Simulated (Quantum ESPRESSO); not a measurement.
# GaP (F-43m): phonons by level of theory

How much do the vibrations of GaP (F-43m) move from one level of theory to another?

Calculated with Quantum ESPRESSO 7.5; DFT LDA, scalar-relativistic, plane waves, PseudoDojo norm-conserving pseudopotentials.

The experiments to compare with:

For GaP, zinc blende (literature value (Ref. 21), 300 K), “Temperature dependence of the optical phonon reflection band in GaP” (2021, arxiv:2105.06662) quotes earlier work: Raman mode (TO at Gamma) 367.3 cm⁻¹; infrared mode (TO at Gamma) 366.3 ± 0.3 cm⁻¹.

Report form: the programs' logs are mostly left out.

## Step 1: The structure

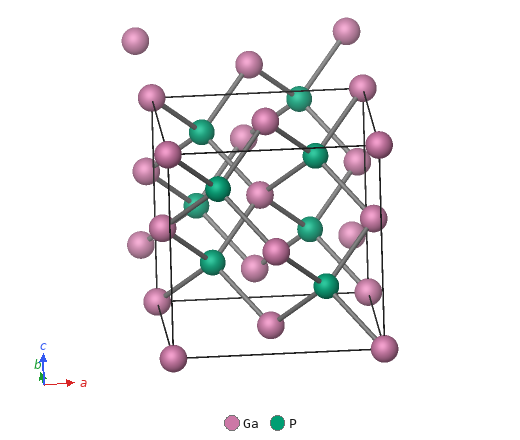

The cell as given, slightly off an axis (gallium pink, phosphorus teal). 1×2×1 cells are drawn. This picture shows the conventional cell, with its axes. Bonds to atoms that aren't drawn are left out. Some periodic images of atoms are drawn too.

## Step 2: A first look

Before anything dear is run, a loose run with smearing shows whether this is a metal and how far the cell is from rest.

Input file probe.in:

```
&CONTROL
  calculation = 'scf'
  prefix      = 'x'
  outdir      = './tmp'
  pseudo_dir  = './pseudo'
  tprnfor     = .true.
  tstress     = .true.
  verbosity   = 'high'
/
&SYSTEM
  ibrav       = 0
  nat         = 2
  ntyp        = 2
  ecutwfc     = 80.0
  occupations = 'smearing'
  smearing    = 'gaussian'
  degauss     = 0.01
/
&ELECTRONS
  conv_thr         = 1.0d-07
  mixing_beta      = 0.7
  electron_maxstep = 100
/
ATOMIC_SPECIES
 Ga     69.7230  Ga.upf
 P      30.9738  P.upf
CELL_PARAMETERS angstrom
     0.000000000    2.725250000    2.725250000
     2.725250000    0.000000000    2.725250000
     2.725250000    2.725250000    0.000000000
ATOMIC_POSITIONS crystal
 Ga     0.000000000   0.000000000   0.000000000
 P      0.250000000   0.250000000   0.250000000
K_POINTS automatic
 6 6 6 0 0 0
```

Run with:

```bash
$ OMP_NUM_THREADS=1 mpirun -n 4 pw.x -nk 4 -in probe.in > probe.out
```

Wall time 3.6 s (4 MPI ranks of Arm Neoverse V1, shared host); 14 s of CPU time.

Read from the output:

```
volume per atom   : 20.24 Å³
pressure          : -2.911 GPa
gap on the k-mesh : 1.498 eV
```

A gap of 1.5 eV opens on this mesh, so the crystal is taken as an insulator; the start stands at -2.9 GPa.

## Step 3: Relaxation

The relaxation runs at a cutoff a fifth above that of the response, since stress converges more slowly with the basis than frequencies do. Forces and stress are brought to rest with tight thresholds.

Input file relax.in:

```
&CONTROL
  calculation   = 'vc-relax'
  prefix        = 'x'
  outdir        = './tmp'
  pseudo_dir    = './pseudo'
  tprnfor       = .true.
  tstress       = .true.
  forc_conv_thr = 2.0d-05
  etot_conv_thr = 1.0d-07
  nstep         = 40
/
&SYSTEM
  ibrav       = 0
  nat         = 2
  ntyp        = 2
  ecutwfc     = 96
  occupations = 'fixed'
  nbnd        = 11
/
&ELECTRONS
  conv_thr         = 1.0d-11
  mixing_beta      = 0.7
  electron_maxstep = 100
/
&IONS
/
&CELL
  press_conv_thr = 0.2
/
ATOMIC_SPECIES
 Ga     69.7230  Ga.upf
 P      30.9738  P.upf
CELL_PARAMETERS angstrom
     0.000000000    2.725250000    2.725250000
     2.725250000    0.000000000    2.725250000
     2.725250000    2.725250000    0.000000000
ATOMIC_POSITIONS crystal
 Ga     0.000000000   0.000000000   0.000000000
 P      0.250000000   0.250000000   0.250000000
K_POINTS automatic
 8 8 8 0 0 0
```

Run with:

```bash
$ OMP_NUM_THREADS=1 mpirun -n 4 pw.x -nk 4 -in relax.in > relax.out
```

Run time: 40 s. Hardware: 4 MPI ranks; 2.6 min of CPU time.

Relaxation path:

| step | energy less that of the first step (eV) | largest force (eV/Å) | pressure (GPa) | volume (Å³) |
| --- | --- | --- | --- | --- |
| 1 | 0.0000 | 0.0000 | -2.91 | 40.48 |
| 2 | -0.0087 | 0.0000 | -1.73 | 39.88 |
| 3 | -0.0130 | 0.0000 | 0.12 | 39.04 |
| 4 | -0.0130 | 0.0000 | 0.00 | 39.09 |
| 5 | -0.0130 | 0.0000 | 0.00 | 39.09 |
| 6 | -0.0130 | 0.0000 | 0.00 | 39.09 |

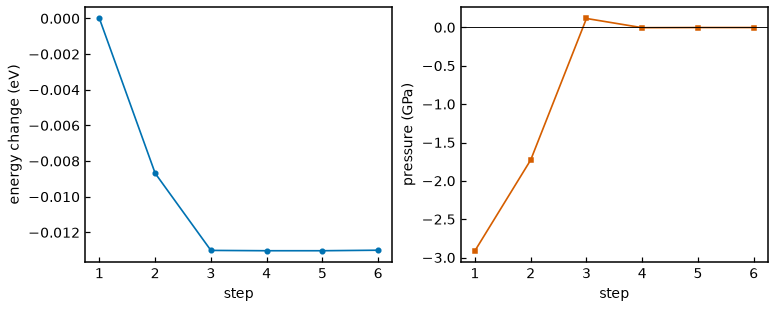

Energy and pressure along the relaxation.

| conventional cell, symmetrised | before | after | change |
| --- | --- | --- | --- |
| a (Å) | 5.451 | 5.387 | -1.2 % |
| b (Å) | 5.451 | 5.387 | -1.2 % |
| c (Å) | 5.451 | 5.387 | -1.2 % |
| volume (Å³/atom) | 20.24 | 19.55 | -3.4 % |

The relaxed structure:

```
Ga P
1.0
     0.00000    2.69373    2.69373
     2.69373    0.00000    2.69373
     2.69373    2.69373    0.00000
Ga P
1 1
Direct
  0.00000 0.00000 0.00000
  0.25000 0.25000 0.25000
```

The last row of the table of steps is pw.x's closing run on a basis chosen anew for the final cell, so its energy can jump.

This step gave:

```
volume per atom   : 19.55 Å³
pressure          : -0.002 GPa
gap on the k-mesh : 1.438 eV
```

The volume changes by -3.4 % from the cell with which this run began.

## Step 4: Ground state

The response is built on this ground state, so it is converged far tighter than an energy would need. With a gap, occupations are fixed, which also allows the response to an electric field.

Input file scf.in:

```
&CONTROL
  calculation = 'scf'
  prefix      = 'x'
  outdir      = './tmp'
  pseudo_dir  = './pseudo'
  tprnfor     = .true.
  tstress     = .true.
/
&SYSTEM
  ibrav       = 0
  nat         = 2
  ntyp        = 2
  ecutwfc     = 80.0
  occupations = 'fixed'
  nbnd        = 11
/
&ELECTRONS
  conv_thr         = 1.0d-12
  mixing_beta      = 0.7
  electron_maxstep = 100
/
ATOMIC_SPECIES
 Ga     69.7230  Ga.upf
 P      30.9738  P.upf
CELL_PARAMETERS angstrom
     0.000000000    2.693731026    2.693731026
     2.693731026    0.000000000    2.693731026
     2.693731026    2.693731026    0.000000000
ATOMIC_POSITIONS crystal
 Ga     0.000000000   0.000000000   0.000000000
 P      0.250000000   0.250000000   0.250000000
K_POINTS automatic
 8 8 8 0 0 0
```

Run with:

```bash
$ OMP_NUM_THREADS=1 mpirun -n 4 pw.x -nk 4 -in scf.in > scf.out
```

Elapsed: 8.1 s, on 4 MPI ranks.

This step gave:

- pressure: -0.02900 GPa

The cell stands at -0.029 GPa, close enough for phonons.

## Step 5: Zone-centre response

At q = 0 one unit cell holds all displacements; symmetry groups them into irreducible representations that are solved one by one. The response to a field gives ε∞ and the Born charges, which polar modes need.

Input file ph.in:

```
phonons
&INPUTPH
  prefix = 'x'
  outdir = './tmp'
  fildyn = 'g.dyn'
  tr2_ph = 1.0d-18
  epsil  = .true.
/
0.000000000000 0.000000000000 0.000000000000
```

Run with:

```bash
$ OMP_NUM_THREADS=1 mpirun -n 4 ph.x -nk 4 -in ph.in > ph.out
```

Elapsed: 3.3 min, on 4 MPI ranks; 13 min of CPU time.

Numbers from this step:

```yaml
miss_of_the_charge_sum_rule: 0.1196 e
largest_acoustic_frequency_at_the_zone_centre_before_the_sum_rule: 1.65 cm⁻¹
highest_optical_zone_centre_mode_no_lo_to_term: 365.2 cm⁻¹
lowest_optical_zone_centre_mode: 365.2 cm⁻¹
mean_high_frequency_dielectric_constant: 11.59
largest_born_charge_in_size_third_of_the_trace: 2.161 e
```

Born charge (rows field, columns displacement), before the sum rule (e), principal values of the symmetric part by kind of site:

| atom | atoms with these values | low | middle | high | mean |
| --- | --- | --- | --- | --- | --- |
| Ga1 | 1 | 2.04 | 2.04 | 2.04 | 2.04 |
| P2 | 1 | -2.16 | -2.16 | -2.16 | -2.16 |

In full for P2:

```
-2.16  0.00  0.00
 0.00 -2.16  0.00
 0.00  0.00 -2.16
```

High-frequency dielectric tensor:

```
11.59  0.00  0.00
 0.00 11.59  0.00
 0.00  0.00 11.59
```

The acoustic modes at Γ come out as far as 1.6 cm⁻¹ from zero, where they should vanish, a small numerical error; the Born charges miss their sum rule by 0.12 e, too much: mesh or cutoff is short for the field response.

## Step 6: Modes with the sum rule

A rigid shift of the crystal must cost nothing, but grids and finite bases break this; the acoustic sum rule is imposed before the matrix is diagonalised again. With Born charges the intensities follow, and the static dielectric tensor.

Input file dynmat.in:

```
&INPUT
  fildyn = 'g.dyn'
  asr    = 'simple'
  fileig = 'dynmat.eig'
  lperm  = .true.
/
```

Run with:

```bash
$ dynmat.x -in dynmat.in > dynmat.out
```

The job ended after 0.45 s (1 thread).

This step gave:

| Item | Value |
| --- | --- |
| mean static dielectric constant | 13.53 |

Unit eigenvectors of the mass-weighted matrix after the sum rule; no LO-TO term. The modes at Γ (shares of kinetic energy by element, %):

| mode | frequency (cm⁻¹) | symmetry | Ga % | P % |
| --- | --- | --- | --- | --- |
| 1 | 0.0 | acoustic | 69 | 31 |
| 2 | 0.0 | acoustic | 69 | 31 |
| 3 | 0.0 | acoustic | 69 | 31 |
| 4 | 365.2 | T2 | 31 | 69 |
| 5 | 365.2 | T2 | 31 | 69 |
| 6 | 365.2 | T2 | 31 | 69 |

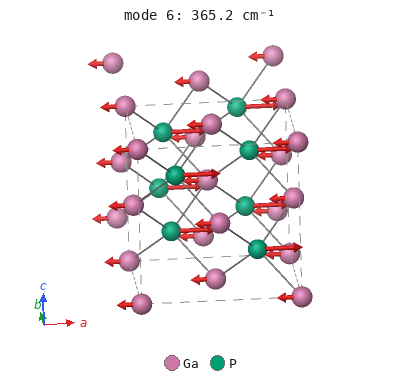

Displacement patterns of mode 6 at Γ; arrows are exaggerated. Bonds to atoms that aren't drawn are left out. 1×2×1 conventional cells are drawn. Some periodic images of atoms are drawn too.

Degenerate modes summed, no LO-TO term. Lines of the infrared spectrum (strongest = 100):

| position (cm⁻¹) | lines merged | label | IR intensity, relative |
| --- | --- | --- | --- |
| 365 | 3 | T2 | 100 |

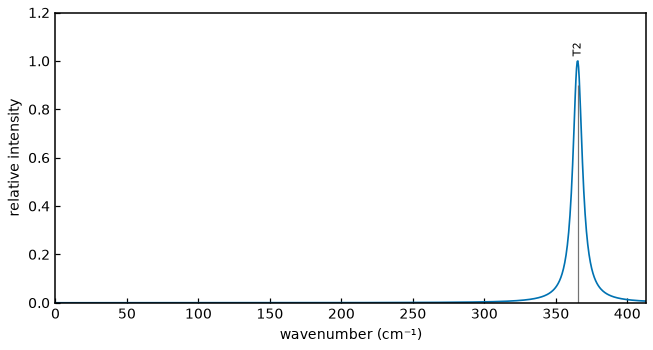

The infrared spectrum, broadened with Lorentzians of width 8 cm⁻¹; bars mark the lines.

Static dielectric tensor (ions relaxed, fixed cell):

```
13.53  0.00  0.00
 0.00 13.53  0.00
 0.00  0.00 13.53
```

The rule moves no optical mode by more than 0.1 cm⁻¹.

## Step 7: Modes along a direction of q (1 0 0)

A longitudinal polar mode sets up a macroscopic field that stiffens it; the term hangs on the direction from which q goes to zero.

Input file dynmat.in:

```
&INPUT
  fildyn = 'g.dyn'
  asr    = 'simple'
  fileig = 'dynmat.eig'
  q(1)   = 1.0
  q(2)   = 0.0
  q(3)   = 0.0
/
```

Run with:

```bash
$ dynmat.x -in dynmat.in > dynmat.out
```

It took 0.45 s on 1 thread.

Numbers from this step:

```
highest mode moved by the LO-TO term : 394.7 cm⁻¹
```

Zone-centre frequencies as printed; negative means imaginary. Modes:

| mode | frequency (cm⁻¹) |
| --- | --- |
| 1 | 0 |
| 2 | 0 |
| 3 | 0 |
| 4 | 365.2 |
| 5 | 365.2 |
| 6 | 394.7 |

The field moves one mode, from 365 to 395 cm⁻¹; the others stay.

## Step 8: Relaxation, PBE, PseudoDojo NC

Each level has its own equilibrium cell, and frequencies belong to that cell.

The potential files change with the level, under the same file names as before.

This step: DFT PBE, scalar-relativistic, plane waves, PseudoDojo norm-conserving pseudopotentials (Quantum ESPRESSO 7.5).

relax.in, as its differences from that of step 3:

```diff
@@ -33,5 +33,5 @@
 CELL_PARAMETERS angstrom
-     0.000000000    2.725250000    2.725250000
-     2.725250000    0.000000000    2.725250000
-     2.725250000    2.725250000    0.000000000
+     0.000000000    2.693731026    2.693731026
+     2.693731026    0.000000000    2.693731026
+     2.693731026    2.693731026    0.000000000
 ATOMIC_POSITIONS crystal
```

Run with:

```bash
$ OMP_NUM_THREADS=1 mpirun -n 4 pw.x -nk 4 -in relax.in > relax.out
```

The job ended after 44 s (4 MPI ranks; 2.9 min of CPU time).

The steps of the relaxation:

| step | energy less that of the first step (eV) | largest force (eV/Å) | pressure (GPa) | volume (Å³) |
| --- | --- | --- | --- | --- |
| 1 | 0.0000 | 0.0000 | 5.93 | 39.09 |
| 2 | -0.0331 | 0.0000 | 3.04 | 40.29 |
| 3 | -0.0467 | 0.0000 | 0.30 | 41.62 |
| 4 | -0.0468 | 0.0000 | 0.02 | 41.77 |
| 5 | -0.0468 | 0.0000 | 0.00 | 41.78 |
| 6 | -0.0469 | 0.0000 | 0.00 | 41.78 |

| conventional cell, symmetrised | before | after | change |
| --- | --- | --- | --- |
| a (Å) | 5.387 | 5.508 | +2.2 % |
| b (Å) | 5.387 | 5.508 | +2.2 % |
| c (Å) | 5.387 | 5.508 | +2.2 % |
| volume (Å³/atom) | 19.55 | 20.89 | +6.9 % |

Final coordinates:

```
CELL_PARAMETERS angstrom
0.00000 2.75413 2.75413
2.75413 0.00000 2.75413
2.75413 2.75413 0.00000
ATOMIC_POSITIONS crystal
Ga 0.00000 0.00000 0.00000
P 0.25000 0.25000 0.25000
```

Read from the output:

| Property | Result |
| --- | --- |
| volume per atom | 20.89 Å³ |
| pressure | 0.001 GPa |
| gap on the k-mesh | 1.559 eV |

The volume changes by +6.9 % from the cell with which this run began.

## Step 9: Ground state, PBE, PseudoDojo NC

scf.in, as its differences from that of step 4:

```diff
@@ -25,5 +25,5 @@
 CELL_PARAMETERS angstrom
-     0.000000000    2.693731026    2.693731026
-     2.693731026    0.000000000    2.693731026
-     2.693731026    2.693731026    0.000000000
+     0.000000000    2.754131285    2.754131285
+     2.754131285    0.000000000    2.754131285
+     2.754131285    2.754131285    0.000000000
 ATOMIC_POSITIONS crystal
```

Run with:

```bash
$ OMP_NUM_THREADS=1 mpirun -n 4 pw.x -nk 4 -in scf.in > scf.out
```

Run time: 9.3 s. Hardware: 4 MPI ranks; 37 s of CPU time.

Numbers from this step:

* pressure: -0.02400 GPa

## Step 10: Linear response at Γ, PBE, PseudoDojo NC

It starts from a fresh copy of the ground state of step 9.

ph.in is that of step 5.

Run with:

```bash
$ OMP_NUM_THREADS=1 mpirun -n 4 ph.x -nk 4 -in ph.in > ph.out
```

It took 3.5 min on 4 MPI ranks.

This step gave:

```yaml
miss_of_the_charge_sum_rule: 0.1103 e
largest_acoustic_frequency_at_the_zone_centre_before_the_sum_rule: -0.44 cm⁻¹
highest_optical_zone_centre_mode_no_lo_to_term: 344.9 cm⁻¹
lowest_optical_zone_centre_mode: 344.9 cm⁻¹
mean_high_frequency_dielectric_constant: 11.72
largest_born_charge_in_size_third_of_the_trace: 2.309 e
```

Born charge (rows field, columns displacement), before the sum rule (e), principal values of the symmetric part by kind of site:

| atom | atoms with these values | low | middle | high | mean |
| --- | --- | --- | --- | --- | --- |
| Ga1 | 1 | 2.20 | 2.20 | 2.20 | 2.20 |
| P2 | 1 | -2.31 | -2.31 | -2.31 | -2.31 |

In full for Ga1:

```
2.20 0.00 0.00
0.00 2.20 0.00
0.00 0.00 2.20
```

The acoustic modes at Γ come out as far as 0.4 cm⁻¹ from zero, where they should vanish, a small numerical error; the Born charges miss their sum rule by 0.11 e, too much: mesh or cutoff is short for the field response.

## Step 11: Modes with the sum rule, PBE, PseudoDojo NC

Input file dynmat.in:

```
&INPUT
  fildyn = 'g.dyn'
  asr    = 'simple'
  fileig = 'dynmat.eig'
  lperm  = .true.
/
```

Run with:

```bash
$ dynmat.x -in dynmat.in > dynmat.out
```

Elapsed: 0.45 s, on 1 thread.

Read from the output:

- mean static dielectric constant: 14.07

Unit eigenvectors of the mass-weighted matrix after the sum rule; no LO-TO term. The modes at Γ (shares of kinetic energy by element, %):

| mode | frequency (cm⁻¹) | symmetry | Ga % | P % |
| --- | --- | --- | --- | --- |
| 1 | 0.0 | acoustic | 69 | 31 |
| 2 | 0.0 | acoustic | 69 | 31 |
| 3 | 0.0 | acoustic | 69 | 31 |
| 4 | 344.9 | T2 | 31 | 69 |
| 5 | 344.9 | T2 | 31 | 69 |
| 6 | 344.9 | T2 | 31 | 69 |

With PBE and PseudoDojo NC the highest optical mode lies at 345 cm⁻¹, -5.6 % from the first level, in a cell 6.9 % larger.

## Step 12: A frozen mode, PBE, PseudoDojo NC

The atoms are moved along one mode, by 0.015 Å at most in any Cartesian component, and the restoring forces give its frequency without the response code: a check of the response kernel of this functional.

Input file frozen.in:

```
&CONTROL
  calculation = 'scf'
  prefix      = 'x'
  outdir      = './tmp'
  pseudo_dir  = './pseudo'
  tprnfor     = .true.
/
&SYSTEM
  ibrav       = 0
  nat         = 2
  ntyp        = 2
  ecutwfc     = 80.0
  occupations = 'fixed'
  nbnd        = 11
/
&ELECTRONS
  conv_thr         = 1.0d-11
  mixing_beta      = 0.7
  electron_maxstep = 100
/
ATOMIC_SPECIES
 Ga     69.7230  Ga.upf
 P      30.9738  P.upf
CELL_PARAMETERS angstrom
     0.000000000    2.754131285    2.754131285
     2.754131285    0.000000000    2.754131285
     2.754131285    2.754131285    0.000000000
ATOMIC_POSITIONS crystal
 Ga    -0.001209735  -0.001209735   0.001209735
 P      0.252723182   0.252723182   0.247276818
K_POINTS automatic
 8 8 8 0 0 0
```

Run with:

```bash
$ OMP_NUM_THREADS=1 mpirun -n 4 pw.x -nk 4 -in frozen.in > frozen.out
```

Run time: 23 s. Hardware: 4 MPI ranks.

Numbers from this step:

```
gap on the k-mesh              : 1.487 eV
frequency from the forces      : 344.8 cm⁻¹
frequency from linear response : 344.9 cm⁻¹
```

The forces give 344.8 cm⁻¹ against 344.9 cm⁻¹ from linear response after the sum rule.

## Step 13: Modes along a direction of q (0 0 1)

Input file dynmat.in:

```
&INPUT
  fildyn = 'g.dyn'
  asr    = 'simple'
  fileig = 'dynmat.eig'
  q(1)   = 0.0
  q(2)   = 0.0
  q(3)   = 1.0
/
```

Run with:

```bash
$ dynmat.x -in dynmat.in > dynmat.out
```

Run time: 0.45 s. Hardware: 1 thread.

Numbers from this step:

```yaml
highest_mode_moved_by_the_lo_to_term: 377.8 cm⁻¹
```

Zone-centre frequencies as printed; negative means imaginary. Modes:

| mode | frequency (cm⁻¹) |
| --- | --- |
| 1 | 0 |
| 2 | 0 |
| 3 | 0 |
| 4 | 344.9 |
| 5 | 344.9 |
| 6 | 377.8 |

The field moves one mode, from 345 to 378 cm⁻¹; the others stay.

## Step 14: Relaxing the cell and atoms, PBEsol, PseudoDojo NC

The potential files change with the level, under the same file names as before.

This step: DFT PBEsol, scalar-relativistic, plane waves, PseudoDojo norm-conserving pseudopotentials (Quantum ESPRESSO 7.5).

relax.in is that of step 8.

Run with:

```bash
$ OMP_NUM_THREADS=1 mpirun -n 4 pw.x -nk 4 -in relax.in > relax.out
```

Elapsed: 39 s, on 4 MPI ranks.

Step by step:

| step | energy less that of the first step (eV) | largest force (eV/Å) | pressure (GPa) | volume (Å³) |
| --- | --- | --- | --- | --- |
| 1 | 0.0000 | 0.0000 | 2.61 | 39.09 |
| 2 | -0.0065 | 0.0000 | 1.37 | 39.62 |
| 3 | -0.0091 | 0.0000 | 0.09 | 40.20 |
| 4 | -0.0091 | 0.0000 | 0.00 | 40.24 |
| 5 | -0.0091 | 0.0000 | 0.00 | 40.24 |
| 6 | -0.0091 | 0.0000 | 0.00 | 40.24 |

| conventional cell, symmetrised | before | after | change |
| --- | --- | --- | --- |
| a (Å) | 5.387 | 5.440 | +1.0 % |
| b (Å) | 5.387 | 5.440 | +1.0 % |
| c (Å) | 5.387 | 5.440 | +1.0 % |
| volume (Å³/atom) | 19.55 | 20.12 | +2.9 % |

The relaxed structure:

```
Ga P
1.0
     0.00000    2.71981    2.71981
     2.71981    0.00000    2.71981
     2.71981    2.71981    0.00000
Ga P
1 1
Direct
  0.00000 0.00000 0.00000
  0.25000 0.25000 0.25000
```

This step gave:

| Item | Value |
| --- | --- |
| volume per atom | 20.12 Å³ |
| pressure | 0.001 GPa |
| gap on the k-mesh | 1.506 eV |

The volume changes by +2.9 % from the cell with which this run began.

## Step 15: Ground state, PBEsol, PseudoDojo NC

scf.in, as its differences from that of step 9:

```diff
@@ -25,5 +25,5 @@
 CELL_PARAMETERS angstrom
-     0.000000000    2.754131285    2.754131285
-     2.754131285    0.000000000    2.754131285
-     2.754131285    2.754131285    0.000000000
+     0.000000000    2.719805880    2.719805880
+     2.719805880    0.000000000    2.719805880
+     2.719805880    2.719805880    0.000000000
 ATOMIC_POSITIONS crystal
```

Run with:

```bash
$ OMP_NUM_THREADS=1 mpirun -n 4 pw.x -nk 4 -in scf.in > scf.out
```

Wall time 9.3 s (4 MPI ranks).

This step gave:

```yaml
pressure: -0.02500 GPa
```

## Step 16: Linear response at Γ, PBEsol, PseudoDojo NC

It starts from a fresh copy of the ground state of step 15.

ph.in is that of step 10.

Run with:

```bash
$ OMP_NUM_THREADS=1 mpirun -n 4 ph.x -nk 4 -in ph.in > ph.out
```

Wall time 3.6 min (4 MPI ranks); 14 min of CPU time.

This step gave:

```yaml
miss_of_the_charge_sum_rule: 0.1163 e
largest_acoustic_frequency_at_the_zone_centre_before_the_sum_rule: -13.09 cm⁻¹
highest_optical_zone_centre_mode_no_lo_to_term: 356.6 cm⁻¹
lowest_optical_zone_centre_mode: 356.6 cm⁻¹
mean_high_frequency_dielectric_constant: 11.63
largest_born_charge_in_size_third_of_the_trace: 2.230 e
```

(Continued in part 2 of 2.)

[Host names and launcher messages were left out of these logs when they were recorded.]

[Logs are printed without paths, hosts, clocks, repeated set-up lines and the standing remarks that a program may print on its own settings, such as how far it seeks lower states.]

[Hosts, paths, dates, database ids (printed as entryN), source tags and the programs' standing remarks are cut or masked in the printed files.]
